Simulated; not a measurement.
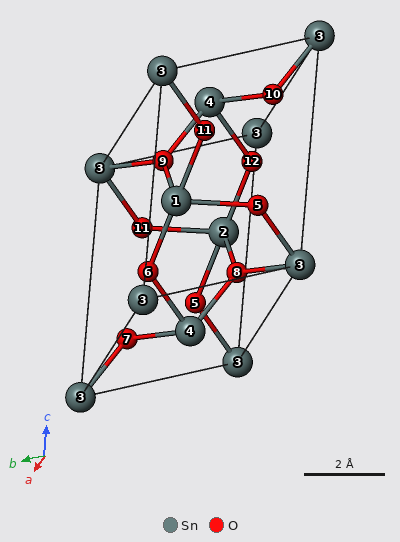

*The input geometry (ball-and-stick view of the cell of the calculation, seen at an oblique angle; atoms are numbered from 1 in the order of the input).*

Near neighbours in the crystal (not all of them lie inside the picture): Sn has 6 O at 2.09 Å; O has 3 Sn at 2.09 Å.

## Run report: SnO$_{2}$, geometry relaxation

System: SnO$_{2}$ (12 atoms in the cell).
Method: DFT PBE, scalar-relativistic, plane waves, PAW, no spin polarisation.

The structure derives from a Materials Project entry. It belongs to a series of runs on one base structure; here: 0 of 4 Sn sites taken by Pb, cell and atoms relaxed. Figures and captions count atoms from 1; the log counts them from 0 in places.

**What the program printed**
```
Engine: dft, aarch64-unknown-linux-gnu
Pseudopotentials: kind: paw
Pseudopotential: Sn, paw, valence charge 14, recommended cutoff 420 eV (normal), Sn.paw
Pseudopotential: O, paw, valence charge 6, recommended cutoff 420 eV (normal), O.paw
Functional definition: PBE
  parameter kappa = 0.804
  parameter beta = 0.06672455060314922
  exchange = pbe_x(kappa = kappa, mu = beta*pi^2/3)
  correlation = pbe_c(beta = beta)
Crystal: 12 atoms, lattice volume = 150.926 Å³
Basis set: ecut = 420 eV, 2975 PW (Γ), exchange–correlation on 80×80×80 points (8 copies of the dense FFT grid, shifted against one another)
Bands: 64, of which v1, the nominal top of the filled ones, is band 52 counted from 1 (51 counted from 0)
Symmetry: 16 space group operations
Space group: Pnnm (ITA 58), of the structure as read, at distance tolerance 5.3e-5 Å
k-points: 95 of 512
Non-local potential: Sn, projectors of the file, l = 0: 2, l = 1: 2, l = 2: 2, l = 3: 2
Non-local potential: O, projectors of the file, l = 0: 2, l = 1: 2, l = 2: 1
PAW form: soft (Blöchl's): semilocal exchange-correlation on the pseudo side does not see the compensation charge
PAW one-centre angular grid: Sn, 590 points (default); XC on 64 Gauss nodes
PAW one-centre angular grid: O, 110 points (default); XC on 64 Gauss nodes
Initial density: superposition of atomic densities (neutral atoms: chi_scale 0, normalization atom), corrected by the library's trained network
Initial wavefunctions: pseudopotential atomic-orbital guess
Functional: x = pbe(κ = 0.804, μ = 0.2195149727645171), c = pbe(β = 0.06672455060314922)
SCF iter   1: F=—  HF=-28635.934794 eV  |F-HF|=—  |Δ(HF+E_count)|=         —  Δρ=1.36e-3  dr2=1.41e-3  ethr=1.77e-3  ⟨swp⟩=5.9  Hψ=25049  notcnv=0  defer=124
preconditioner: auto → Resta (q_TF=auto, 2.564 Å⁻¹)  ε∞=3.6  [insulator: Δε(μ)=0.682 eV  Ē_g=19.254 eV  σ=0.100 eV  W_gap=1.00  n_scr=42 (ndim 8)  ℏωp=30.8 eV  f_vac=0.038  D(μ)=0.00/eV (n_scr^D=0)  ε∞_Penn≈3.6]
SCF iter   2: F=—  HF=-28635.938193 eV  |F-HF|=—  |Δ(HF+E_count)|=   3.40e-3  Δρ=6.96e-4  dr2=3.10e-4  ethr=1.35e-6  ⟨swp⟩=2.6  Hψ=12096  notcnv=0  defer=156
SCF iter   3: F=—  HF=-28635.938612 eV  |F-HF|=—  |Δ(HF+E_count)|=   4.19e-4  Δρ=3.37e-4  dr2=8.71e-5  ethr=2.98e-7  ⟨swp⟩=2.1  Hψ=7810  notcnv=0  defer=156
SCF iter   4: F=—  HF=-28635.938846 eV  |F-HF|=—  |Δ(HF+E_count)|=   2.34e-4  Δρ=6.74e-5  dr2=7.03e-6  ethr=8.38e-8  ⟨swp⟩=2.0  Hψ=8121  notcnv=0  defer=156
SCF iter   5: F=—  HF=-28635.938848 eV  |F-HF|=—  |Δ(HF+E_count)|=   2.50e-6  Δρ=1.39e-5  dr2=1.66e-7  ethr=6.76e-9  ⟨swp⟩=2.4  Hψ=8595  notcnv=0  defer=156
SCF iter   6: F=-28635.938849 eV  HF=-28635.938849 eV  |F-HF|=2.70e-9  |Δ(HF+E_count)|=   4.23e-7  Δρ=3.93e-6  dr2=1.75e-8  ethr=9.62e-11  ⟨swp⟩=12.0  Hψ=27010  notcnv=0
SCF 1 converged in 6 iterations: F = -28635.938849 eV  dr2 = 1.75e-8
  greatest PAW one-centre occupation: 0.996 electrons in one spin orbital (limit 2), on the Sn atom at site 1 (counted from 0), in its partial waves of l = 2
relax step   1: F+E_penalty+E_count = -28635.93884868 eV  Δ(F+E_penalty+E_count) = +0.000e0 eV  max|allowed force component| = 2.431e-4 eV/Å  Δτ_max = 0.0000 Å  P = +0.007 GPa  Ω = 150.926 Å³  (6 SCF iters, dr2 threshold 1.00e-7 eV, accepted)
Initial density: handed on by an earlier stage of this run
Initial wavefunctions: pseudopotential atomic-orbital guess (no wavefunctions were taken with the density)
iter 1 solved again at ethr=8.67e-8 eV; its pass at ethr=3.10e-3 eV (dr2=9.02e-5 eV) is discarded
SCF iter   1: F=—  HF=-28635.938776 eV  |F-HF|=—  |Δ(HF+E_count)|=         —  Δρ=3.13e-6  dr2=9.80e-9  ethr=8.67e-8  ⟨swp⟩=3.2  Hψ=41278  notcnv=0
eigensolver tolerance schedule: the retry pair's looser diagonalisation over-reported the residual by 9197.50 of it (diagonalisation noise at 0.35 of the residual, at the tolerance the schedule requests for it); recorded, not acted on — ethr = c·dr2/N_el stays at c = 1.0e-1
preconditioner: auto → Resta (q_TF=auto, 2.564 Å⁻¹)  ε∞=3.6  [insulator: Δε(μ)=0.681 eV  Ē_g=19.253 eV  σ=0.100 eV  W_gap=1.00  n_scr=42 (ndim 8)  ℏωp=30.8 eV  f_vac=0.037  D(μ)=0.00/eV (n_scr^D=0)  ε∞_Penn≈3.6]
SCF iter   2: F=—  HF=-28635.938849 eV  |F-HF|=—  |Δ(HF+E_count)|=   7.24e-5  Δρ=2.10e-6  dr2=4.74e-9  ethr=9.43e-12  ⟨swp⟩=3.9  Hψ=16395  notcnv=0
SCF iter   3: F=—  HF=-28635.938849 eV  |F-HF|=—  |Δ(HF+E_count)|=   3.38e-9  Δρ=1.02e-6  dr2=1.20e-9  ethr=4.56e-12  ⟨swp⟩=3.0  Hψ=11088  notcnv=0
SCF iter   4: F=-28635.938849 eV  HF=-28635.938849 eV  |F-HF|=1.09e-10  |Δ(HF+E_count)|=  3.64e-12  Δρ=3.79e-7  dr2=2.18e-10  ethr=1.04e-12  ⟨swp⟩=7.7  Hψ=22763  notcnv=0
SCF 2 converged in 4 iterations: F = -28635.938849 eV  dr2 = 2.18e-10
  greatest PAW one-centre occupation: 0.996 electrons in one spin orbital (limit 2), on the Sn atom at site 3 (counted from 0), in its partial waves of l = 2
relax step   2: F+E_penalty+E_count = -28635.93884869 eV  Δ(F+E_penalty+E_count) = -7.814e-9 eV  max|allowed force component| = 2.406e-4 eV/Å  Δτ_max = 0.0000 Å  P = +0.007 GPa  Ω = 150.926 Å³  stress off target by 1.97e-2 GPa  SCF on the basis re-selected at this cell (its energy is not comparable with the rows above)  (4 SCF iters)
```

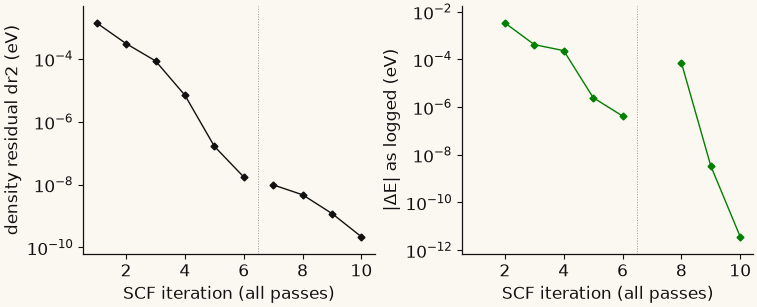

*Convergence of the self-consistent field: density residual dr2 and size of the energy change against the SCF iteration. The dotted lines part the SCF passes of the relaxation: geometry steps, rejected trials and re-solves on a re-selected basis.*

The passes take 6 and 4 iterations.

```
basis re-selected at this cell: Δ(F+E_penalty+E_count) = -7.814e-9 eV, ΔP = +0.000 GPa vs the last step (what re-selecting the basis moved, of the pressure what is left beyond the Pulay correction that the steps carried, after the strain that the cell walked since its last selection, with what the two solves' SCF thresholds leave and, on support functions, any second-order correction that the steps lacked; it is no measure of the basis error at this ecutwfc). This SCF's stress stands 1.97e-2 GPa from its target on what of the cell is left free (relax.cell.stress_tol is 1.50e-1 GPa) and its largest allowed force component is 2.41e-4 eV/Å (relax.f_tol is 1.50e-2 eV/Å): within both
SCF converged after 4 iterations
Free energy (F): -28635.938849 eV
Harris-Foulkes:  -28635.938849 eV  (|F-HF|=1.09e-10)
Internal energy: -28635.938849 eV  (E = F + TS)
E sigma→0 (E₀):  -28635.938849 eV
Fermi energy:    9.082463 eV
--- Per-component energies (eV) ---
  E_band       = -309.454883
  E_kinetic    = 2155.981717
  E_local      = -5927.151872  (includes V_loc(G=0)·N_el)
  E_nonlocal   = 267.669974
  E_hartree    = 3047.915352
  E_xc         = -2106.481621
  E_vxc        = -1123.310680  (∫ρ·V_xc dr)
  E_paw        = -17856.699118  (= ΣΔE_a)
  E_vpaw       = -1778.494928  (= ΣTr[D̂ρ^β])
  E_aug_tail   = 0.019727  (compensation charges beyond the density's cutoff)
  E_ewald      = -8217.193007
  E_smearing   = -0.000000  (= −TS)
  E_closure    = -0.000000  (closes the sum)
  Σ components = -28635.938849   (vs F -28635.938849, Δ=0.00e0)
--- Forces (eV/Å), atoms counted from 1 ---
  atom   1  Sn     0.00000000     0.00000000     0.00000000
  atom   2  Sn     0.00000000     0.00000000     0.00000000
  atom   3  Sn    -0.00000000     0.00000000     0.00000000
  atom   4  Sn    -0.00000000     0.00000000     0.00000000
  atom   5  O     -0.00003325    -0.00024055     0.00000000
  atom   6  O     -0.00003325    -0.00024055     0.00000000
  atom   7  O     -0.00003325     0.00024055     0.00000000
  atom   8  O     -0.00003325     0.00024055     0.00000000
  atom   9  O      0.00003325    -0.00024055    -0.00000000
  atom  10  O      0.00003325    -0.00024055    -0.00000000
  atom  11  O      0.00003325     0.00024055    -0.00000000
  atom  12  O      0.00003325     0.00024055    -0.00000000
  max |Σ_I F_I| component: 1.08e-18 eV/Å
--- Stress (GPa, compression-positive) ---
        0.019733      -0.000000       0.000000
       -0.000000      -0.004589       0.000000
        0.000000       0.000000       0.007170
  P = ⅓ Tr σ = 0.0074 GPa (0.074 kbar)
--- Band table (eV; the first three rows and the last of 95) ---
  k-point 0: bands = ["-12.2974", "-12.0909", "-12.0909", "-11.6684", "-11.6684", "-11.6397", "-11.4396", "-11.4136", "-11.4136", "-11.3409", "-11.3146", "-11.3073", "-11.3073", "-11.2596", "-11.2596", "-11.2457", "-11.2169", "-11.2169", "-11.2137", "-11.2136", "-9.9092", "-8.1989", "-8.1981", "-8.1969", "-8.1969", "-6.9847", "-6.9847", "-6.6817", "0.7839", "1.0078", "1.0078", "3.9725", "3.9725", "4.8489", "4.8508", "4.9720", "5.8408", "6.2361", "6.2361", "6.3165", "6.3165", "6.7622", "6.7746", "7.4918", "7.4925", "7.8273", "7.8273", "7.9639", "7.9639", "8.0049", "8.0064", "8.7416", "9.4222", "13.1056", "13.1056", "14.4463", "14.8198", "14.8222", "17.3678", "17.3678", "18.8838", "18.9672", "19.3192", "19.3192"]
  k-point 1: bands = ["-12.2763", "-12.1203", "-12.1203", "-11.6624", "-11.6253", "-11.6253", "-11.4391", "-11.4127", "-11.4127", "-11.3587", "-11.3116", "-11.3084", "-11.3084", "-11.2595", "-11.2595", "-11.2479", "-11.2156", "-11.2156", "-11.2147", "-11.2147", "-9.8621", "-8.2949", "-8.2590", "-8.2590", "-8.1202", "-6.9406", "-6.9406", "-6.7105", "0.8865", "1.1017", "1.1017", "4.0084", "4.0084", "4.5442", "4.9191", "5.0277", "5.5364", "5.5364", "5.9231", "6.6774", "6.8968", "6.9133", "6.9133", "7.4974", "7.5094", "7.6316", "7.7765", "7.7765", "7.9246", "7.9246", "8.0158", "8.6668", "9.8888", "13.2603", "13.2603", "14.2902", "14.8898", "14.9747", "17.3046", "17.3046", "19.0231", "19.0648", "19.2399", "19.2399"]
  k-point 2: bands = ["-12.2145", "-12.1761", "-12.1761", "-11.7359", "-11.5360", "-11.5360", "-11.4374", "-11.4105", "-11.4104", "-11.3923", "-11.3100", "-11.3100", "-11.3033", "-11.2591", "-11.2591", "-11.2544", "-11.2173", "-11.2172", "-11.2126", "-11.2126", "-9.7223", "-8.5440", "-8.3963", "-8.3963", "-7.9085", "-6.8483", "-6.8483", "-6.8155", "1.1913", "1.3678", "1.3678", "3.8652", "4.0188", "4.0188", "4.8859", "4.8859", "5.1217", "5.1888", "6.1558", "6.4292", "6.9680", "7.1169", "7.2569", "7.2569", "7.5102", "7.5368", "7.7418", "7.7418", "7.8374", "7.8374", "8.0409", "8.4732", "10.7692", "13.6914", "13.6914", "13.9383", "15.0973", "15.2543", "17.0648", "17.0648", "19.1868", "19.2510", "19.2510", "19.4220"]
  k-point 94: bands = ["-12.0809", "-12.0809", "-12.0571", "-12.0571", "-11.6547", "-11.6547", "-11.4165", "-11.4165", "-11.4156", "-11.4156", "-11.3054", "-11.3054", "-11.2743", "-11.2743", "-11.2644", "-11.2644", "-11.2220", "-11.2220", "-11.2127", "-11.2127", "-8.3467", "-8.3467", "-8.3019", "-8.3019", "-8.3010", "-8.3010", "-6.9149", "-6.9149", "1.7076", "1.7076", "3.2307", "3.2307", "4.6779", "4.6779", "5.0071", "5.0071", "5.0452", "5.0452", "5.8430", "5.8430", "6.1757", "6.1757", "6.8767", "6.8767", "7.2201", "7.2201", "7.4216", "7.4216", "7.5625", "7.5625", "7.8899", "7.8899", "13.0249", "13.0249", "14.3404", "14.3404", "15.9061", "15.9061", "18.1147", "18.1147", "19.0615", "19.0615", "19.1979", "19.1979"]
--- Relaxed structure (1 steps of the walk, 1 accepted, 1 SCFs on fresh bases) ---
  F+E_penalty+E_count = -28635.93884869 eV   max|allowed force component| = 2.406e-4 eV/Å   (the final SCF, on the basis selected at the relaxed cell)
  cell:  # Å, volume = 150.9258 Å³
    - [-4.8265176513, 0.0, 3.2381666488]
    - [4.8265176513, 0.0, 3.2381666488]
    - [0.0, 4.8283676149, -3.2381666488]
  atoms:
    - { symbol: Sn, position: [0.25, 0.75, 0.5] }
    - { symbol: Sn, position: [0.75, 0.25, 0.5] }
    - { symbol: Sn, position: [1.0, 5.551115123125783e-17, 0.0] }
    - { symbol: Sn, position: [0.5, 0.5, 0.0] }
    - { symbol: O, position: [8.269069999999878e-5, 0.3065789387, 0.3066616294] }
    - { symbol: O, position: [0.5000826907, 0.8065789387, 0.3066616294] }
    - { symbol: O, position: [0.9434210613, 0.7499173093, 0.1933383706] }
    - { symbol: O, position: [0.4434210613, 0.2499173093, 0.1933383706] }
    - { symbol: O, position: [0.5565789387, 0.7500826907, 0.8066616294] }
    - { symbol: O, position: [0.05657893869999997, 0.2500826907, 0.8066616294] }
    - { symbol: O, position: [0.9999173093, 0.6934210613, 0.6933383706] }
    - { symbol: O, position: [0.4999173093, 0.19342106130000006, 0.6933383706] }
```

**Trajectory as extended XYZ (Å, eV, eV/Å), 2 frames, from step=1 to step=2**
```
12
Lattice="-4.8265 0.0000 3.2382 4.8265 0.0000 3.2382 0.0000 4.8284 -3.2382" Properties=species:S:1:pos:R:3:forces:R:3 step=1 energy=-28635.93885 pressure_GPa=0.01
Sn    2.4133    2.4142    1.6191    0.0000   0.0000   0.0000
Sn   -2.4133    2.4142    1.6191    0.0000   0.0000   0.0000
Sn   -4.8265    0.0000    3.2382    0.0000   0.0000   0.0000
Sn    0.0000    0.0000    3.2382    0.0000   0.0000   0.0000
O     1.4793    1.4807    0.0000    0.0000  -0.0002   0.0000
O     1.4793    1.4807    3.2382    0.0000  -0.0002   0.0000
O    -0.9339    0.9335    4.8572    0.0000   0.0002   0.0000
O    -0.9339    0.9335    1.6191    0.0000   0.0002   0.0000
O     0.9339    3.8949    1.6191    0.0000  -0.0002   0.0000
O     0.9339    3.8949   -1.6191    0.0000  -0.0002   0.0000
O    -1.4793    3.3477    3.2382    0.0000   0.0002   0.0000
O    -1.4793    3.3477    0.0000    0.0000   0.0002   0.0000
12
Lattice="-4.8265 0.0000 3.2382 4.8265 0.0000 3.2382 0.0000 4.8284 -3.2382" Properties=species:S:1:pos:R:3:forces:R:3 step=2 energy=-28635.93885 pressure_GPa=0.01
Sn    2.4133    2.4142    1.6191    0.0000   0.0000   0.0000
Sn   -2.4133    2.4142    1.6191    0.0000   0.0000   0.0000
Sn   -4.8265    0.0000    3.2382    0.0000   0.0000   0.0000
Sn    0.0000    0.0000    3.2382    0.0000   0.0000   0.0000
O     1.4793    1.4807    0.0000    0.0000  -0.0002   0.0000
O     1.4793    1.4807    3.2382    0.0000  -0.0002   0.0000
O    -0.9339    0.9335    4.8572    0.0000   0.0002   0.0000
O    -0.9339    0.9335    1.6191    0.0000   0.0002   0.0000
O     0.9339    3.8949    1.6191    0.0000  -0.0002   0.0000
O     0.9339    3.8949   -1.6191    0.0000  -0.0002   0.0000
O    -1.4793    3.3477    3.2382    0.0000   0.0002   0.0000
O    -1.4793    3.3477    0.0000    0.0000   0.0002   0.0000
```

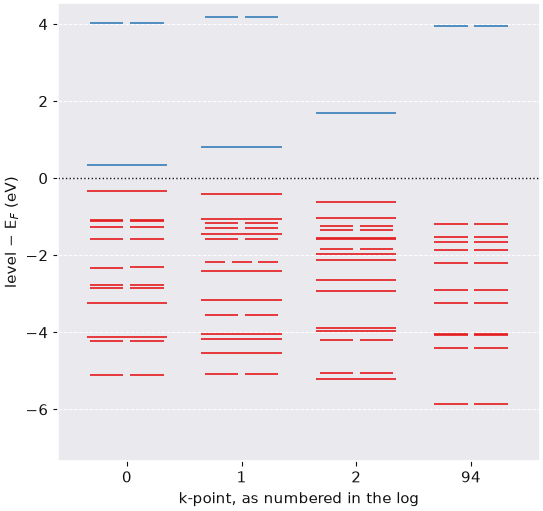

*Kohn–Sham levels near the Fermi level (dotted) at the few k-points that the log prints; levels within 0.02 eV of each other stand side by side.*

Among these points the highest filled and lowest empty levels are 0.68 eV apart, which is the gap on the mesh.

This output came from the following input.

**Input**
```yaml
crystal:
  lattice:
    - [-4.8265176513, 0.0, 3.2381666488]
    - [4.8265176513, 0.0, 3.2381666488]
    - [0.0, 4.8283676149, -3.2381666488]
  atoms:
    - { symbol: Sn, position: [0.25, 0.75, 0.5] }
    - { symbol: Sn, position: [0.75, 0.25, 0.5] }
    - { symbol: Sn, position: [1.0, 0.0, 0.0] }
    - { symbol: Sn, position: [0.5, 0.5, 0.0] }
    - { symbol: O, position: [8.26907e-05, 0.3065789387, 0.3066616294] }
    - { symbol: O, position: [0.5000826907, 0.8065789387, 0.3066616294] }
    - { symbol: O, position: [0.9434210613, 0.7499173093, 0.1933383706] }
    - { symbol: O, position: [0.4434210613, 0.2499173093, 0.1933383706] }
    - { symbol: O, position: [0.5565789387, 0.7500826907, 0.8066616294] }
    - { symbol: O, position: [0.0565789387, 0.2500826907, 0.8066616294] }
    - { symbol: O, position: [0.9999173093, 0.6934210613, 0.6933383706] }
    - { symbol: O, position: [0.4999173093, 0.1934210613, 0.6933383706] }
basis:
  ecutwfc: 420
kpoints:
  mp_grid: { grid: [8, 8, 8] }
hamiltonian:
  xc: pbe
scf:
  occupations: { method: gaussian, width: 0.1 }
output:
  forces: true
  stress: true
  eigenvalues: true
relax:
  adjacent_minimum: "off"
  f_tol: 0.015
  max_steps: 60
  cell: { stress_tol: 0.15 }
```

Launch command:
```bash
dft run input.yaml --threads 2 --pin off --max-ram 5120MiB --backend cpu --events-out ev --progress --plain --runs-dir out
```

**Summary**

- outcome: converged
- space group (tolerance 0.01 Å): P4₂/mnm (136)
- electrons treated: 104
- free energy: −28635.9388 eV
- Fermi energy: 9.082 eV
- gap on the k-point mesh: 0.68 eV
- pressure: 0.01 GPa
- final volume: 150.93 Å³
- largest force (length of the vector) at the end: under 0.001 eV/Å
- final cell: a = 5.812 Å, b = 5.812 Å, c = 5.814 Å, α = 108.08°, β = 108.08°, γ = 112.28°
- hardware: 2 threads of Arm Neoverse V2, 24 GiB of memory available, shared host
- wall time: 48 s (CPU time 95 s)
- peak memory: 0.89 GiB
